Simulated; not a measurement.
# Formation energy of V_Br in CsBr

A Br vacancy (V_Br) in CsBr (Pm3̄m), in a supercell of 54 atoms. The total energies were computed with PBEsol. Formation energies are given with chemical potentials of the pure elements. For Br this is the Br-rich limit, where the defect costs the most; under Cs-rich conditions every energy is 3.56 eV lower. The solid line is the lowest formation energy, dotted lines continue each charge state, and the slope is the charge.

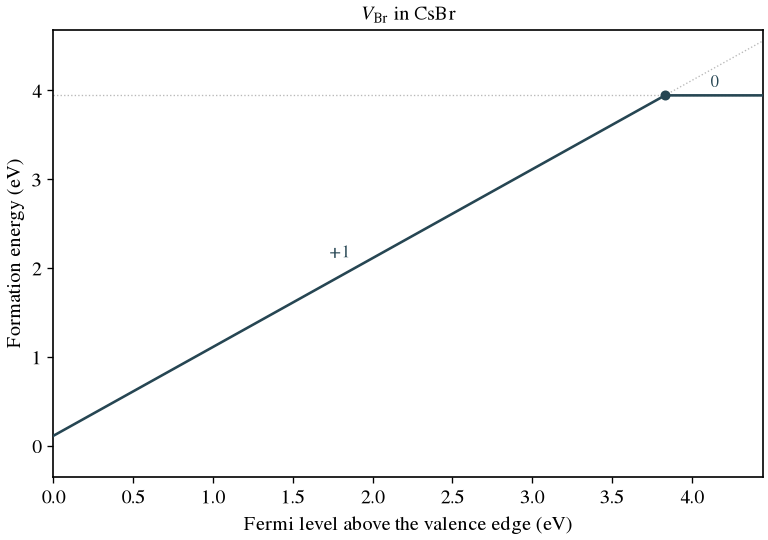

From the valence edge to the conduction edge the lowest charge state goes +1 → 0. The transition level is ε(+1/0) = 3.83 eV, counted from the valence edge.

Charge states from +1 to −1 were run. In charge state −1 carriers would sit in a band of the host, so it is left out. Charged states carry corrections for the periodic images and the potential's zero, of up to 0.03 eV. PBEsol gives a gap of 4.45 eV, probably less than the measured one, and it can misplace deep levels by an eV or more.

Wall times in the study that this comes from, which may hold more runs than are used here, all on 4 threads of Arm Neoverse V2, shared host:

| run | level | formula | atoms | charge | k-mesh | cutoff | runs | wall time |
| --- | --- | --- | --- | --- | --- | --- | --- | --- |
| relaxation of atoms | PBEsol | Cs27Br26 | 53 | -1 | 1×1×1 | 420 eV | 1 | 70 s |
| relaxation of atoms | PBEsol, spin-polarised | Cs27Br26 | 53 | 0 | 1×1×1 | 420 eV | 1 | 2.5 min |
| relaxation of atoms | PBEsol | Cs27Br26 | 53 | +1 | 1×1×1 | 420 eV | 1 | 81 s |
| relaxation of atoms | PBEsol, spin-polarised | Cs27Br26 | 53 | -1 | 1×1×1 | 420 eV | 1 | 3.5 min |
| SCF and bands | PBEsol | CsBr | 2 | 0 | 3×3×3 | 420 eV | 1 | 1.2 s |
| SCF, from a saved state | PBEsol | Cs27Br26 | 53 | -1 | 2×2×2 | 420 eV | 1 | 2.4 min |
| SCF, from a saved state | PBEsol, spin-polarised | Cs27Br26 | 53 | 0 | 2×2×2 | 420 eV | 3 | 5.4 to 6.6 min each |
| SCF and fields at the nuclei, from a saved state | PBEsol, spin-polarised | Cs27Br26 | 53 | 0 | 2×2×2 | 420 eV | 1 | 6.2 min |
| SCF, from a saved state | PBEsol | Cs27Br26 | 53 | +1 | 2×2×2 | 420 eV | 1 | 2.7 min |
| SCF and fields at the nuclei, from a saved state | PBEsol, spin-polarised | Cs27Br26 | 53 | -1 | 2×2×2 | 420 eV | 1 | 7.1 min |
| SCF and bands | PBEsol | CsBr | 2 | 0 | 6×6×6 | 420 eV | 1 | 0.98 s |
| place-levels (post-processing) | PBEsol | Cs27Br26 | 53 | 0 | – | – | 1 | 0.38 s |

Each time is that of one step. Some steps read the files of earlier runs, which need not all be listed here.
